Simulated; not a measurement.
# TiS2 (model structure): convergence and level of theory in optics

Settings are changed, step by step, from a base run on TiS2 (model structure). The structure is a model built here, which may or may not match a known phase.

Calculated with an electronic-structure code; DFT, PBE, plane-wave PAW, default files, scalar-relativistic, independent-particle optical response without local fields.

## (1) The starting structure

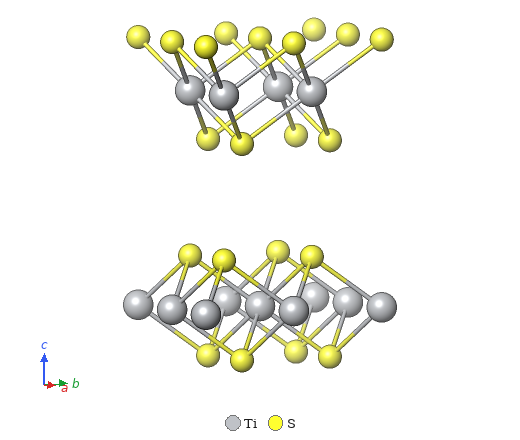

The cell as given, from the side, with the c axis up (titanium light grey, sulfur yellow). 2×2×1 cells are drawn. Bonds to atoms that aren't drawn are left out. Some periodic images of atoms are drawn too.

The cell holds 6 atoms: 2 Ti and 4 S. Its edges and angles: a = 3.426 Å, b = 3.426 Å, c = 41.213 Å, α = 90.0°, β = 90.0°, γ = 120.0°. A layer of TiS2 put 3.1 Å above a layer of TiS2 on their mean lattice constant, shifted by (0.667, 0.333) and turned by 180 degrees. Vacuum lies along c. The height across the vacuum is the one that the program set for its solve, not the one typed.

Structure file:

```cif
data_structure
_symmetry_space_group_name_H-M 'P 1'
_symmetry_Int_Tables_number 1
_cell_length_a 3.4257
_cell_length_b 3.4257
_cell_length_c 41.2127
_cell_angle_alpha 90.000
_cell_angle_beta 90.000
_cell_angle_gamma 120.000
_cell_volume 418.86
loop_
_atom_site_label
_atom_site_type_symbol
_atom_site_fract_x
_atom_site_fract_y
_atom_site_fract_z
_atom_site_occupancy
Ti1 Ti 0.00000 0.00000 0.22817 1
Ti2 Ti 0.66667 0.33333 0.37140 1
S3 S 0.66667 0.33333 0.26213 1
S4 S 0.33333 0.66667 0.19412 1
S5 S 0.00000 0.00000 0.40537 1
S6 S 0.33333 0.66667 0.33735 1
```

## (2) Relaxation

Spectra hang on bond lengths, so the cell is first brought to its minimum.

This step: DFT, PBE, plane-wave PAW, default files, scalar-relativistic, relaxation.

Input file input.yaml:

```yaml
crystal:
  lattice:
    - [3.42574169, 0.0, 0.0]
    - [-1.71287085, 2.96677933, 0.0]
    - [0.0, 0.0, 24.7063289]
  atoms:
    - { symbol: Ti, position: [0.0, 0.0, 0.38060363] }
    - { symbol: Ti, position: [0.66666667, 0.33333333, 0.61953692] }
    - { symbol: S, position: [0.66666667, 0.33333333, 0.43726304] }
    - { symbol: S, position: [0.33333333, 0.66666667, 0.32380367] }
    - { symbol: S, position: [0.0, 0.0, 0.67619633] }
    - { symbol: S, position: [0.33333334, 0.66666666, 0.56273696] }
  periodic: [true, true, false]
kpoints:
  mp_grid: { grid: [9, 9, 1] }
scf:
  occupations: { method: fermi_dirac, width: 0.05 }
hamiltonian:
  xc: pbe
  pseudopotentials: { kind: paw }
  dispersion: d3bj
output:
  forces: true
  stress: true
relax:
  f_tol: 0.02
  max_steps: 50
  cell: {}
```

Started as:

```
$ dft run input.yaml --threads 4 --pin off --max-ram 8192MiB --backend cpu --events-out ev --progress --plain --runs-dir out
```

Numbers of over 12 decimals in the logs are rounded to 6 here.

The program printed:

```text
[...]
- [-1.680353, 2.910457, 0]
    - [0, 0, 41.212658]
  atoms:
    - { symbol: Ti, position: [5.242719815530444e-17, 4.934324569973652e-17, 0.230372] }
    - { symbol: Ti, position: [0.666667, 0.333333, 0.369221] }
    - { symbol: S, position: [0.666667, 0.333333, 0.264999] }
    - { symbol: S, position: [0.333333, 0.666667, 0.195417] }
    - { symbol: S, position: [5.242719815530444e-17, 4.934324569973652e-17, 0.404079] }
    - { symbol: S, position: [0.333333, 0.666667, 0.334448] }
[key lines of the parts left out:]
SCF converged after 7 iterations
Free energy (F): -8617.307078 eV
Fermi energy:    -5.777752 eV
P = ½ c Tr σ = 0.0178 N/m
```

Elapsed: 13 s, on 4 threads of Intel Xeon Platinum 8559C (Emerald Rapids), shared host; peak memory 0.79 GiB; 49 s of CPU time.

With the open boundary the program solves in a cell lengthened to 41.2 Å along the normal; volumes below are of that cell.

Relaxation path:

```
step  energy less that of the first step (eV)  largest force component (eV/Å)  volume (Å³)
   1                                   0.0000                          0.1070       418.86
   2                                  -0.0385                          0.3278       402.27
   3                                  -0.0507                          0.0274       404.15
   4                                  -0.0515                          0.0263       403.75
   5                                  -0.0518                          0.0046       403.11
  6*                                  -0.0515                          0.0045       403.11
```

Relaxation steps marked * repeat the geometry before them on a plane-wave basis chosen anew for their cell, so energy and pressure can jump there.

The run keeps the 6 symmetry operations that it works with, so distortions that break them were not tested.

```
cell as run  before  after  change
      a (Å)   3.426  3.361  -1.9 %
      b (Å)   3.426  3.361  -1.9 %
```

The atoms that moved most (Å, along periodic axes as changes of fractional coordinates times the final cell, across vacuum about the mean position):

```
atom     dx     dy      dz  length
  S6  0.000  0.000  -0.120   0.120
  S3  0.000  0.000   0.118   0.118
 Ti1  0.000  0.000   0.091   0.091
 Ti2  0.000  0.000  -0.090   0.090
  S4  0.000  0.000   0.054   0.054
  S5  0.000  0.000  -0.053   0.053
```

Final coordinates:

```cif
data_structure
_symmetry_space_group_name_H-M 'P 1'
_symmetry_Int_Tables_number 1
_cell_length_a 3.3607
_cell_length_b 3.3607
_cell_length_c 41.2127
_cell_angle_alpha 90.000
_cell_angle_beta 90.000
_cell_angle_gamma 120.000
_cell_volume 403.11
loop_
_atom_site_label
_atom_site_type_symbol
_atom_site_fract_x
_atom_site_fract_y
_atom_site_fract_z
_atom_site_occupancy
Ti1 Ti 0.00000 0.00000 0.23037 1
Ti2 Ti 0.66667 0.33333 0.36922 1
S3 S 0.66667 0.33333 0.26500 1
S4 S 0.33333 0.66667 0.19542 1
S5 S 0.00000 0.00000 0.40408 1
S6 S 0.33333 0.66667 0.33445 1
```

The relaxation ends with a largest force component of 0.0045 eV/Å.

## (3) Spectrum

With the density converged, the vertical transitions are summed over the zone.

This step: DFT, PBE, plane-wave PAW, default files, scalar-relativistic, independent-particle optical response without local fields.

Input file input.yaml:

```yaml
crystal:
  lattice:
    - [3.3607067124, 2.8e-09, 0.0]
    - [-1.6803533587, 2.9104573862, 0.0]
    - [0.0, 0.0, 41.2126579198]
  atoms:
    - { symbol: Ti, position: [0.0, 0.0, 0.2303724956] }
    - { symbol: Ti, position: [0.6666666667, 0.3333333333, 0.3692210637] }
    - { symbol: S, position: [0.6666666667, 0.3333333333, 0.2649985346] }
    - { symbol: S, position: [0.3333333333, 0.6666666667, 0.1954170689] }
    - { symbol: S, position: [0.0, 0.0, 0.4040786219] }
    - { symbol: S, position: [0.3333333333, 0.6666666667, 0.3344484641] }
  periodic: [true, true, false]
kpoints:
  mp_grid: { grid: [12, 12, 1] }
scf:
  occupations: { method: fermi_dirac, width: 0.1 }
hamiltonian:
  xc: pbe
  pseudopotentials: { kind: paw }
output:
  optics:
    e_range: [0, 12]
    de: 0.05
    sigma: 0.1
    drude_damping: 0.05
    nscf_kmesh: { grid: [18, 18, 1] }
    bands: { spectra_wanted_up_to: 12 }
```

The program printed:

```text
[...]
Crystal: 6 atoms, lattice volume = 403.109 Å³
Basis set: ecut = 420 eV, 7973 PW (Γ)
Bands: 30, of which v1, the nominal top of the filled ones, is band 24 counted from 1 (23 counted from 0)
[...]
k-points: 19 of 144 (time reversal used)
[...]
SCF 1 converged in 11 iterations: F = -8615.317784 eV  dr2 = 5.67e-12
[...]
SCF converged after 11 iterations
Free energy (F): -8615.317784 eV
[...]
Fermi energy:    -5.862286 eV
[...]
(head of the table of spectra)
# intraband_term = drude
# n_periodic_directions = 2
# eps1_interband_at_0(xx yy zz xy xz yz) = 18.047536 18.047536 5.075091 -0.000000 0.000000 0.000000
# eps1_interband_at_0_completed(xx yy zz) = 18.056039 18.056039 5.083947
# k_sum = mesh_cells
# eps2_relative_error = 0.0008
# drude_weight_relative_error = 0.0088
# eps1_interband_at_0_relative_error = 0.0072
# f_sum_interband_n_eff(xx yy zz) = 33.953228 33.953228 34.251932
# f_sum_interband_n_eff_momentum_only(xx yy zz) = 37.001412 37.001412 37.452763
# fermi_ev = -5.857423
# fermi_mp_grid = 18 18 1
# fermi_mp_shift = 0 0 0
# occupation_method = fermi_dirac
# smearing_width_ev = 1e-1
# drude_damping_ev = 5e-2
# drude_plasma_energy_squared_ev2(xx yy zz xy xz yz) = 1.218470 1.218470 0.000000 -0.000000 0.000000 0.000000
# drude_plasma_energy_ev(xx yy zz) = 1.103843 1.103843 0.000000
# f_sum_intraband_n_eff(xx yy zz) = 0.356224 0.356224 0.000000
# f_sum_n_eff(xx yy zz) = 34.309452 34.309452 34.251932 of n_electrons = 48.000000
```

Wall time 98 s (4 threads); peak memory 2 GiB; 6.2 min of CPU time.

Numbers from this step:

| Item | Value |
| --- | --- |
| strongest absorbance peak | 1.547 eV |
| peak absorbance | 28.01 % |
| bands summed | 96 |
| spectra valid up to | 19.96 eV |
| program's estimate of the k-sum error in Im epsilon | 0.08 % |
| electrons in the f-sum | 34.31 |

The absorbance of the free sheet, E ∥ x or y has structure finer than the step of the table below, so its rows give means over 1 eV, whole bins alone (the curve runs from 0.3 to 12 eV). Peaks (eV: height): 1.6: 28.0, 4.2: 27.2, 5.2: 23.8, 8.2: 15.2, 10.2: 23.9.

Table of absorbance of the free sheet, E ∥ x or y by photon energy; means over each step:

```
photon energy (eV)  absorbance of the free sheet, E ∥ x or y (%)
                 1                                          9.20
                 2                                          13.6
                 3                                          10.0
                 4                                          21.1
                 5                                          20.8
                 6                                          13.3
                 7                                          6.86
                 8                                          9.35
                 9                                          15.8
                10                                          22.4
                11                                          21.6
```

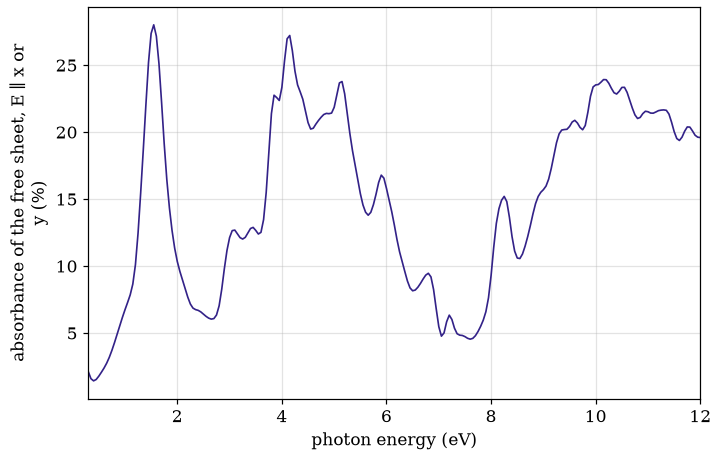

Absorbance of the free sheet, E ∥ x or y, plotted against photon energy.

## (4) Coarser mesh, 12×12×1

A change of the response mesh tests the sum over the zone.

input.yaml, as its differences from that of step 3:

```diff
@@ -26,3 +26,3 @@
     drude_damping: 0.05
-    nscf_kmesh: { grid: [18, 18, 1] }
+    nscf_kmesh: { grid: [12, 12, 1] }
     bands: { spectra_wanted_up_to: 12 }
```

The program printed:

```text
[...]
Crystal: 6 atoms, lattice volume = 403.109 Å³
Basis set: ecut = 420 eV, 7973 PW (Γ)
Bands: 30, of which v1, the nominal top of the filled ones, is band 24 counted from 1 (23 counted from 0)
[...]
k-points: 19 of 144 (time reversal used)
[...]
SCF 1 converged in 11 iterations: F = -8615.317784 eV  dr2 = 5.67e-12
[...]
SCF converged after 11 iterations
Free energy (F): -8615.317784 eV
[...]
Fermi energy:    -5.862286 eV
[...]
(head of the table of spectra)
# intraband_term = drude
# n_periodic_directions = 2
[...]
# eps1_interband_at_0_completed(xx yy zz) = 18.054209 18.054209 5.083548
# k_sum = mesh_cells
# eps2_relative_error = 0.0005
# drude_weight_relative_error = 0.0013
# eps1_interband_at_0_relative_error = 0.0037
# f_sum_interband_n_eff(xx yy zz) = 33.952089 33.952089 34.251934
# f_sum_interband_n_eff_momentum_only(xx yy zz) = 37.000049 37.000049 37.452430
# fermi_ev = -5.857436
# fermi_mp_grid = 12 12 1
# fermi_mp_shift = 0 0 0
# occupation_method = fermi_dirac
# smearing_width_ev = 1e-1
# drude_damping_ev = 5e-2
[...]
# drude_plasma_energy_ev(xx yy zz) = 1.103758 1.103758 0.000000
# f_sum_intraband_n_eff(xx yy zz) = 0.356169 0.356169 0.000000
# f_sum_n_eff(xx yy zz) = 34.308258 34.308258 34.251934 of n_electrons = 48.000000
```

Run time: 67 s. Hardware: 4 threads; peak memory 2 GiB.

This step gave:

| Property | Result |
| --- | --- |
| program's estimate of the k-sum error in Im epsilon | 0.05 % |

The absorbance of the free sheet has structure finer than the step of the table below, so its rows give means over 0.5 eV, whole bins alone (the curve runs from 0.3 to 12 eV). Peaks (eV: height): base run 1.55: 28.0, 4.15: 27.2, 5.15: 23.8, 8.25: 15.2, 10.15: 23.9; coarser mesh, 12×12×1 1.55: 28.0, 4.15: 27.2, 5.15: 23.8, 8.25: 15.2, 10.15: 23.9.

The runs together. Table of absorbance of the free sheet by photon energy; means over each step:

```
photon energy (eV)  base run (%)  coarser mesh, 12×12×1 (%)
               1.0          6.96                       6.96
               1.5          22.7                       22.7
               2.0          11.3                       11.3
               2.5          6.45                       6.45
               3.0          10.7                       10.7
               3.5          13.2                       13.2
               4.0          23.9                       23.9
               4.5          21.6                       21.6
               5.0          22.2                       22.2
               5.5          16.2                       16.2
               6.0          14.8                       14.8
               6.5          8.99                       8.99
               7.0          6.88                       6.88
               7.5          4.88                       4.88
               8.0          9.89                       9.89
               8.5          12.2                       12.2
               9.0          15.9                       15.9
               9.5          20.3                       20.3
              10.0          22.9                       22.9
              10.5          22.8                       22.8
              11.0          21.4                       21.4
              11.5          20.5                       20.5
```

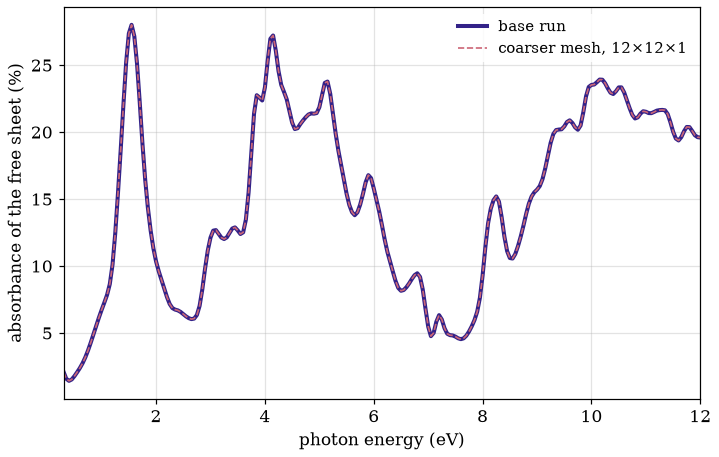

Absorbance of the free sheet, plotted against photon energy.

The strongest peak stays at 1.55 eV, in 68 % of the base run's time.

## (5) Another setting tried

In this try the input is made faulty on purpose, to show what that does.

input.yaml, as its differences from that of step 4:

```diff
@@ -17,2 +17,3 @@
   occupations: { method: fermi_dirac, width: 0.1 }
+  max_iter: 60
 hamiltonian:
@@ -26,3 +27,4 @@
     drude_damping: 0.05
-    nscf_kmesh: { grid: [12, 12, 1] }
+    nscf_kmesh: { grid: [1, 1, 1] }
     bands: { spectra_wanted_up_to: 12 }
+    kdotp_interpolation: "off"
```

The program printed:

```text
[...]
Crystal: 6 atoms, lattice volume = 403.109 Å³
Basis set: ecut = 420 eV, 7973 PW (Γ)
Bands: 30, of which v1, the nominal top of the filled ones, is band 24 counted from 1 (23 counted from 0)
Symmetry: 6 space group operations
[...]
k-points: 19 of 144 (time reversal used)
[...]
SCF iter   1: F=—  HF=-8615.320959 eV  |F-HF|=—  |Δ(HF+E_count)|=         —  Δρ=1.64e-3  dr2=3.67e-2  ethr=1.77e-3  ⟨swp⟩=9.2  Hψ=3564  notcnv=0
[...]
SCF iter  11: F=-8615.317784 eV  HF=-8615.317784 eV  |F-HF|=3.09e-11  |Δ(HF+E_count)|=  3.37e-10  Δρ=4.01e-8  dr2=5.67e-12  ethr=1.00e-12  ⟨swp⟩=4.4  Hψ=2423  notcnv=0
SCF 1 converged in 11 iterations: F = -8615.317784 eV  dr2 = 5.67e-12
[...]
NSCF: frozen V_eff on 1 k-points
SCF converged after 11 iterations
Free energy (F): -8615.317784 eV
[...]
Internal energy: -8615.287584 eV  (E = F + TS)
E sigma→0 (E₀):  -8615.302684 eV
Entropy (-TS):   -0.030201 eV (-5.033 meV/atom)
Fermi energy:    -5.862286 eV
[...]
--- Band table (eV; the first three rows and the last of 19) ---
  k-point 0: bands = [... 20 lower, -5.7177, -5.7177, -5.6239, -5.6239, -5.2644, -5.2644, -5.2394, -5.2394, ... 2 higher]
  k-point 1: bands = [... 20 lower, -6.4208, -6.3542, -6.1320, -6.0448, -5.1041, -5.0725, -4.8724, -4.8300, ... 2 higher]
  k-point 2: bands = [... 20 lower, -7.0565, -6.6321, -6.5356, -6.4250, -5.1949, -5.1564, -4.4479, -4.3951, ... 2 higher]
  k-point 18: bands = [... 20 lower, -8.3460, -8.2311, -8.1332, -8.0022, -4.4956, -4.4724, -4.1747, -4.0943, ... 2 higher]
  the weakly bound empty levels are not read free of the cell's end (no_gap_told)
```

Wall time 7.1 s (4 threads); peak memory 0.75 GiB.

The run finished. A setting was moved off its sound value on purpose, so it serves as a test and not as the result.

The fault put into the input: one k-point with the interpolation off (output.optics.kdotp_interpolation = "off" and output.optics.nscf_kmesh.grid = [1, 1, 1]).

The base run's input doesn't have this fault.

## (6) Functional PBEsol

Another local or semilocal functional on the same cell shows how much of the result is the choice of functional.

This step: DFT, PBEsol, plane-wave PAW, default files, scalar-relativistic, independent-particle optical response without local fields.

input.yaml, as its differences from that of step 5:

```diff
@@ -17,5 +17,4 @@
   occupations: { method: fermi_dirac, width: 0.1 }
-  max_iter: 60
 hamiltonian:
-  xc: pbe
+  xc: pbesol
   pseudopotentials: { kind: paw }
@@ -27,4 +26,3 @@
     drude_damping: 0.05
-    nscf_kmesh: { grid: [1, 1, 1] }
+    nscf_kmesh: { grid: [18, 18, 1] }
     bands: { spectra_wanted_up_to: 12 }
-    kdotp_interpolation: "off"
```

The program printed:

```text
[...]
Crystal: 6 atoms, lattice volume = 403.109 Å³
Basis set: ecut = 420 eV, 7973 PW (Γ)
Bands: 30, of which v1, the nominal top of the filled ones, is band 24 counted from 1 (23 counted from 0)
[...]
k-points: 19 of 144 (time reversal used)
[...]
SCF 1 converged in 14 iterations: F = -8495.412073 eV  dr2 = 5.61e-12
[...]
SCF converged after 14 iterations
Free energy (F): -8495.412073 eV
[...]
Fermi energy:    -5.901317 eV
[...]
(head of the table of spectra)
# intraband_term = drude
# n_periodic_directions = 2
[...]
# eps1_interband_at_0_completed(xx yy zz) = 19.182724 19.182724 5.358331
# k_sum = mesh_cells
# eps2_relative_error = 0.0008
# drude_weight_relative_error = 0.0074
# eps1_interband_at_0_relative_error = 0.0062
# f_sum_interband_n_eff(xx yy zz) = 33.902195 33.902195 34.251658
# f_sum_interband_n_eff_momentum_only(xx yy zz) = 36.951316 36.951316 37.473351
# fermi_ev = -5.893035
# fermi_mp_grid = 18 18 1
# fermi_mp_shift = 0 0 0
# occupation_method = fermi_dirac
# smearing_width_ev = 1e-1
# drude_damping_ev = 5e-2
[...]
# drude_plasma_energy_ev(xx yy zz) = 1.184535 1.184535 0.000000
# f_sum_intraband_n_eff(xx yy zz) = 0.410208 0.410208 0.000000
# f_sum_n_eff(xx yy zz) = 34.312402 34.312402 34.251658 of n_electrons = 48.000000
```

Elapsed: 1.8 min, on 4 threads; peak memory 2 GiB.

This step gave:

- strongest absorbance peak: 1.514 eV
- peak absorbance: 28.14 %
- bands summed: 95
- spectra valid up to: 19.80 eV
- program's estimate of the k-sum error in Im epsilon: 0.08 %

The absorbance of the free sheet has structure finer than the step of the table below, so its rows give means over 0.5 eV, whole bins alone (the curve runs from 0.3 to 12 eV). Peaks (eV: height): base run 1.55: 28.0, 4.15: 27.2, 5.15: 23.8, 8.25: 15.2, 10.15: 23.9; functional PBEsol 1.50: 28.1, 4.15: 27.3, 5.15: 23.8, 5.95: 17.1, 10.10: 24.0.

The runs together. The absorbance of the free sheet by photon energy; means over each step:

```
photon energy (eV)  base run (%)  functional PBEsol (%)
               1.0          6.96                   7.46
               1.5          22.7                   23.2
               2.0          11.3                   10.7
               2.5          6.45                   6.50
               3.0          10.7                   11.2
               3.5          13.2                   13.2
               4.0          23.9                   23.7
               4.5          21.6                   21.5
               5.0          22.2                   22.1
               5.5          16.2                   16.5
               6.0          14.8                   15.2
               6.5          8.99                   9.16
               7.0          6.88                   7.27
               7.5          4.88                   5.44
               8.0          9.89                   9.95
               8.5          12.2                   14.5
               9.0          15.9                   17.1
               9.5          20.3                   20.8
              10.0          22.9                   23.1
              10.5          22.8                   21.8
              11.0          21.4                   21.2
              11.5          20.5                   20.1
```

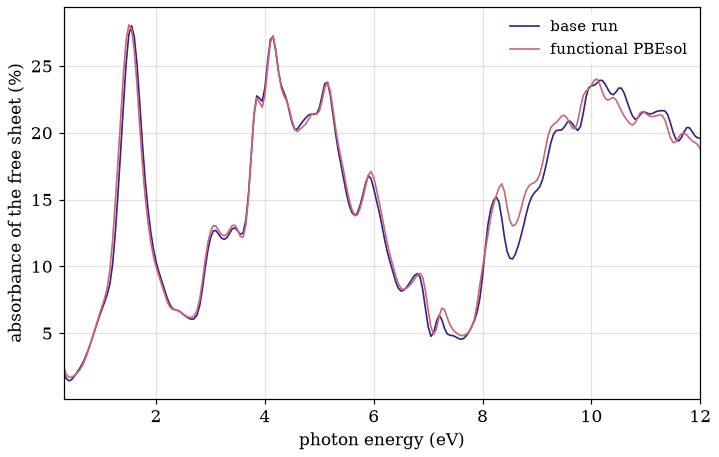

Absorbance of the free sheet, plotted against photon energy.

The strongest peak goes from 1.55 to 1.51 eV, at about the same cost.

(Continued in part 2 of 2.)

[Logs are printed without paths, hosts, clocks, repeated set-up lines and the standing remarks that a program may print on its own settings, such as how far it seeks lower states.]

[Hosts, paths, dates, database ids (printed as entryN), source tags and the programs' standing remarks are cut or masked in the printed files.]
